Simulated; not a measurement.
# Structure of K₂ZnTe₂

K₂ZnTe₂ (space group Ibam, No. 72), a = 7.213 Å, b = 13.927 Å and c = 6.891 Å. Cell and atoms were relaxed with PBEsol.

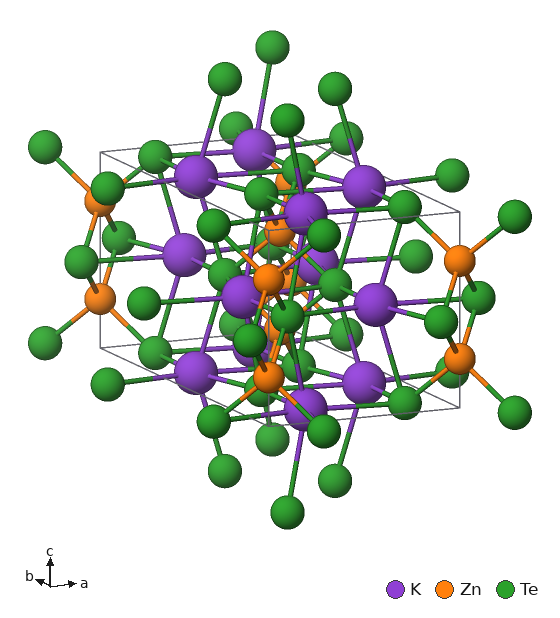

The frame is the conventional cell. Atoms beyond the cell are drawn where they complete the neighbours of those inside.

**How many Te atoms surround each K, and how far away?** Six Te, five at 3.51–3.59 Å and one at 3.70 Å.

**By how many Te atoms is Zn surrounded, and in which shape?** Four Te, at the corners of a distorted tetrahedron, 2.68 Å away.

Whether K₂ZnTe₂ takes this structure at room conditions isn't tested here.

The run (cell relaxation, PBEsol, K2ZnTe2, 10 atoms, k-mesh 5×5×5, cutoff 420 eV) took 7.8 min on 1 thread of Intel Xeon Platinum 8488C (Sapphire Rapids), shared host.
